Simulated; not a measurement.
# Single-point calculation, with input and output: Al$_{2}$O$_{3}$

- system: Al$_{2}$O$_{3}$ (R-3c, 10 atoms in the cell)
- method: DFT PBE, scalar-relativistic, plane waves, PAW, no spin polarisation

The structure derives from a Materials Project entry. Figures and captions count atoms from 1; the log counts them from 0 in places.

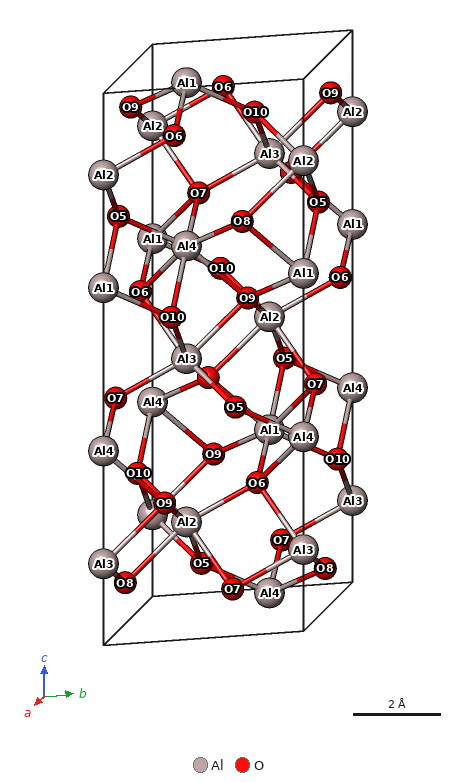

**Figure 1.** The structure as given in the input (ball-and-stick view of the cell 3 times as large as that of the calculation, set on its symmetry axes, seen slightly off an axis; atoms are numbered from 1 in the order of the input). Near neighbours in the crystal (not all of them lie inside the picture): Al has 6 O at 1.87 to 1.99 Å; O has 4 Al at 1.87 to 1.99 Å.

Input file
```yaml
crystal:
  lattice:
    - [2.40251361, 1.38709188, 4.37208442]
    - [-2.40251361, 1.38709188, 4.37208442]
    - [0.0, -2.77418376, 4.37208442]
  atoms:
    - { symbol: Al, position: [0.647904, 0.647904, 0.647904] }
    - { symbol: Al, position: [0.852096, 0.852096, 0.852096] }
    - { symbol: Al, position: [0.147904, 0.147904, 0.147904] }
    - { symbol: Al, position: [0.352096, 0.352096, 0.352096] }
    - { symbol: O, position: [0.4438545, 0.0561455, 0.75] }
    - { symbol: O, position: [0.9438545, 0.25, 0.5561455] }
    - { symbol: O, position: [0.0561455, 0.75, 0.4438545] }
    - { symbol: O, position: [0.75, 0.4438545, 0.0561455] }
    - { symbol: O, position: [0.25, 0.5561455, 0.9438545] }
    - { symbol: O, position: [0.5561455, 0.9438545, 0.25] }
basis:
  ecutwfc: 420
kpoints:
  mp_grid: { grid: [6, 6, 6] }
hamiltonian:
  xc: pbe
scf:
  occupations: { method: gaussian, width: 0.1 }
output:
  forces: true
  stress: true
  eigenvalues: true
```

Hardware: 8 threads of Intel Xeon (Granite Rapids), 32 GiB of memory available, shared host.

Launch command:
```bash
dft run input.yaml --threads 8 --pin off --max-ram 20480MiB --backend cpu --events-out ev --progress --plain --runs-dir out
```

Log
```
Engine: dft, x86_64-unknown-linux-gnu
Pseudopotentials: kind: paw
Pseudopotential: Al, paw, valence charge 3, recommended cutoff 420 eV (normal), Al.paw
Pseudopotential: O, paw, valence charge 6, recommended cutoff 420 eV (normal), O.paw
Functional definition: PBE
  parameter kappa = 0.804
  parameter beta = 0.06672455060314922
  exchange = pbe_x(kappa = kappa, mu = beta*pi^2/3)
  correlation = pbe_c(beta = beta)
Crystal: 10 atoms, lattice volume = 87.420 Å³
Basis set: ecut = 420 eV, 1707 PW (Γ), exchange–correlation on 72×72×72 points (8 copies of the dense FFT grid, shifted against one another)
Bands: 34, of which v1, the nominal top of the filled ones, is band 24 counted from 1 (23 counted from 0)
Symmetry: 12 space group operations
Space group: R-3c (ITA 167), of the structure as read, at distance tolerance 4.4e-5 Å
k-points: 32 of 216
Non-local potential: Al, projectors of the file, l = 0: 2, l = 1: 2, l = 2: 1
Non-local potential: O, projectors of the file, l = 0: 2, l = 1: 2, l = 2: 1
PAW form: soft (Blöchl's): semilocal exchange-correlation on the pseudo side does not see the compensation charge
PAW one-centre angular grid: Al, 110 points (default); XC on 64 Gauss nodes
PAW one-centre angular grid: O, 110 points (default); XC on 64 Gauss nodes
Initial density: superposition of atomic densities (neutral atoms: chi_scale 0, normalization atom), corrected by the library's trained network
Initial wavefunctions: pseudopotential atomic-orbital guess
Functional: x = pbe(κ = 0.804, μ = 0.2195149727645171), c = pbe(β = 0.06672455060314922)
SCF iter   1: F=—  HF=-5569.606459 eV  |F-HF|=—  |Δ(HF+E_count)|=         —  Δρ=1.68e-3  dr2=1.30e-3  ethr=1.77e-3  ⟨swp⟩=7.7  Hψ=5723  notcnv=0  defer=11
preconditioner: auto → Resta (q_TF=auto, 2.469 Å⁻¹)  ε∞=3.5  [insulator: Δε(μ)=5.871 eV  Ē_g=17.253 eV  σ=0.100 eV  W_gap=1.00  n_scr=20 (ndim 8)  ℏωp=27.5 eV  f_vac=0.000  D(μ)=0.00/eV (n_scr^D=0)  ε∞_Penn≈3.5]
SCF iter   2: F=—  HF=-5569.607916 eV  |F-HF|=—  |Δ(HF+E_count)|=   1.46e-3  Δρ=8.71e-4  dr2=2.91e-4  ethr=2.70e-6  ⟨swp⟩=2.0  Hψ=2112  notcnv=0  defer=12
SCF iter   3: F=—  HF=-5569.608508 eV  |F-HF|=—  |Δ(HF+E_count)|=   5.92e-4  Δρ=2.56e-4  dr2=3.40e-5  ethr=6.07e-7  ⟨swp⟩=2.1  Hψ=1537  notcnv=0  defer=7
automatic band count: iteration 3 solves 33 bands in place of 34: the levels show a gap, and the empty bands left out lie too high to hold charge; the band table lists the bands solved (type scf.n_extra_bands for more)
SCF iter   4: F=—  HF=-5569.608583 eV  |F-HF|=—  |Δ(HF+E_count)|=   7.49e-5  Δρ=5.28e-5  dr2=1.27e-6  ethr=7.08e-8  ⟨swp⟩=2.0  Hψ=1531  notcnv=0  defer=7
iter 5 did not close the SCF: its close was put off for the readings that it lacked (scf_convergence_deferred on its scf_iter line)
SCF iter   5: F=-5569.608584 eV  HF=-5569.608584 eV  |F-HF|=6.01e-9  |Δ(HF+E_count)|=   1.28e-6  Δρ=1.05e-5  dr2=4.43e-8  ethr=2.64e-9  ⟨swp⟩=2.0  Hψ=1688  notcnv=0  defer=7
SCF iter   6: F=-5569.608584 eV  HF=-5569.608584 eV  |F-HF|=1.55e-9  |Δ(HF+E_count)|=   3.61e-9  Δρ=2.71e-6  dr2=3.58e-9  ethr=9.24e-11  ⟨swp⟩=7.8  Hψ=4645  notcnv=0
SCF 1 converged in 6 iterations: F = -5569.608584 eV  dr2 = 3.58e-9
  greatest PAW one-centre occupation: 0.858 electrons in one spin orbital (limit 2), on the O atom at site 9 (counted from 0), in its partial waves of l = 0
```

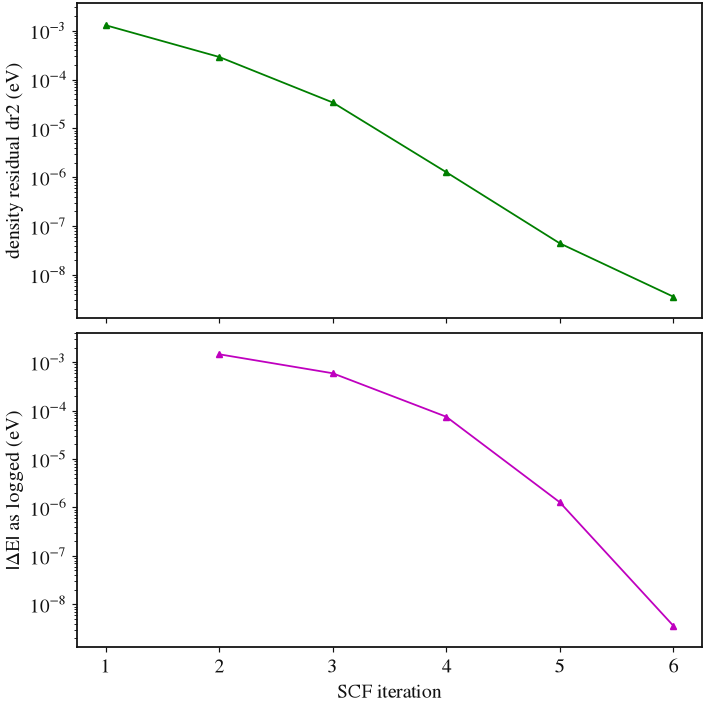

**Figure 2.** Convergence of the self-consistent field: density residual dr2 and size of the energy change against the SCF iteration. The residual falls at every step.

```
SCF converged after 6 iterations
Free energy (F): -5569.608584 eV
Harris-Foulkes:  -5569.608584 eV  (|F-HF|=1.55e-9)
Internal energy: -5569.608584 eV  (E = F + TS)
E sigma→0 (E₀):  -5569.608584 eV
Fermi energy:    10.323566 eV
--- Per-component energies (eV) ---
  E_band       = 53.895442
  E_kinetic    = 1178.794481
  E_local      = -2006.584203  (includes V_loc(G=0)·N_el)
  E_nonlocal   = 323.470155
  E_hartree    = 743.204547
  E_xc         = -612.412482
  E_vxc        = -695.547679  (∫ρ·V_xc dr)
  E_paw        = -2821.063001  (= ΣΔE_a)
  E_vpaw       = -232.660571  (= ΣTr[D̂ρ^β])
  E_aug_tail   = 0.015180  (compensation charges beyond the density's cutoff)
  E_ewald      = -2375.033260
  E_smearing   = -0.000000  (= −TS)
  E_closure    = 0.000000  (closes the sum)
  Σ components = -5569.608584   (vs F -5569.608584, Δ=0.00e0)
--- Forces (eV/Å), atoms counted from 1 ---
  atom   1  Al     0.00000000    -0.00000000    -0.00895446
  atom   2  Al     0.00000000     0.00000000     0.00895446
  atom   3  Al    -0.00000000    -0.00000000    -0.00895446
  atom   4  Al    -0.00000000     0.00000000     0.00895446
  atom   5  O     -0.00692220    -0.00000000    -0.00000000
  atom   6  O     -0.00346110    -0.00599480     0.00000000
  atom   7  O      0.00346110     0.00599480    -0.00000000
  atom   8  O      0.00346110    -0.00599480    -0.00000000
  atom   9  O     -0.00346110     0.00599480     0.00000000
  atom  10  O      0.00692220     0.00000000     0.00000000
  max |Σ_I F_I| component: 8.67e-18 eV/Å
--- Stress (GPa, compression-positive) ---
        0.528635      -0.000000      -0.000000
       -0.000000       0.528635       0.000000
       -0.000000       0.000000       0.453429
  P = ⅓ Tr σ = 0.5036 GPa (5.036 kbar)
--- Band table (eV; the first three rows and the last of 32) ---
  k-point 0: bands = ["-11.6222", "-9.4032", "-9.1391", "-9.1391", "-8.8366", "-8.8366", "0.6415", "1.6053", "2.0023", "2.0023", "3.0907", "3.2190", "3.2190", "4.2049", "4.4976", "6.0110", "6.0110", "6.1490", "6.1490", "6.9236", "6.9236", "7.3552", "7.3552", "7.3838", "13.2634", "16.3255", "17.8053", "18.6880", "18.6880", "18.8442", "19.5691", "19.5691", "19.6631"]
  k-point 1: bands = ["-11.4846", "-9.4724", "-9.2152", "-9.1649", "-8.9011", "-8.8465", "0.7902", "1.3775", "1.8196", "2.5668", "2.5972", "3.1575", "4.0570", "4.7327", "4.7769", "5.5406", "5.9079", "6.0446", "6.2119", "6.5461", "6.7390", "7.0585", "7.3185", "7.3413", "13.8984", "16.8201", "17.4058", "18.3656", "18.3878", "18.6955", "19.6777", "19.8016", "20.1111"]
  k-point 2: bands = ["-11.0941", "-9.9064", "-9.1905", "-9.1638", "-9.0374", "-8.9077", "0.9779", "1.4258", "1.6484", "2.4621", "3.2222", "3.6733", "4.4309", "5.0576", "5.1707", "5.2770", "5.5954", "5.7255", "5.9895", "6.0656", "6.5808", "6.8677", "7.1786", "7.2158", "15.2147", "16.9309", "17.3041", "17.6071", "18.1039", "18.6497", "19.4727", "19.6292", "20.0938"]
  k-point 31: bands = ["-10.6675", "-10.6675", "-9.0056", "-9.0056", "-9.0056", "-9.0056", "1.9208", "1.9208", "3.0847", "3.0847", "3.0847", "3.0847", "3.3833", "3.3833", "5.2093", "5.2093", "5.4627", "5.4627", "5.4627", "5.4627", "7.0337", "7.0337", "7.0337", "7.0337", "15.7666", "15.7666", "18.2783", "18.2783", "19.5073", "19.5073", "19.8873", "19.8873", "19.8873"]
```

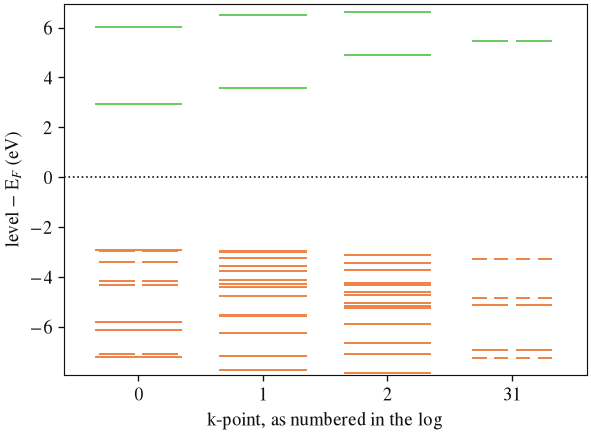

**Figure 3.** Kohn–Sham levels near the Fermi level (dotted) at the few k-points that the log prints; levels within 0.02 eV of each other stand side by side. Among these points the highest filled and lowest empty levels are 5.88 eV apart, which is the gap on the mesh.

Results in brief

- outcome: converged
- space group (tolerance 0.01 Å): R-3c (167)
- electrons treated: 48
- free energy: −5569.6086 eV
- Fermi energy: 10.324 eV
- gap on the k-point mesh: 5.88 eV
- pressure: 0.50 GPa
- largest force (length of the vector): 0.009 eV/Å
- peak memory: 0.53 GiB

The PBE single point behind this (10 atoms in its input) took 0.49 s of wall time on 8 threads of Intel Xeon 6975P-C (Granite Rapids). The machine was shared with other jobs. The program was a development build.
